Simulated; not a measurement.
# Co on the Al site in Al₂O₃: how the atoms around it move

Co on the Al site in Al₂O₃, a crystal with space group R3̄c: neutral, in a supercell of 80 atoms whose total spin moment was set to 4 μB. The atoms were relaxed with PBEsol.

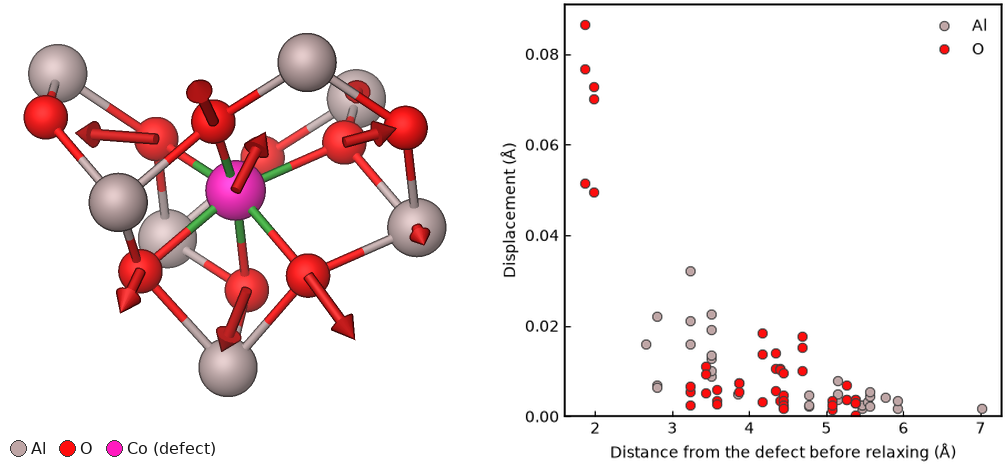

Left: the surroundings of the defect before relaxing, with arrows 17 times as long as the displacements. Right: how far each other atom moves.

The nearest neighbours of the Co atom are six O. Their distance from it grows from 1.92 to 1.99 Å on average. The largest displacement of another atom is 0.09 Å; beyond 4.8 Å, half the shortest distance between a defect and its periodic image, no atom moves by more than 0.01 Å.

The run (relaxation of atoms, PBEsol, spin-polarised, Al31CoO48, 80 atoms, k-mesh 1×1×1, cutoff 420 eV) took 6.4 min on 4 threads of Arm Neoverse V1, shared host.
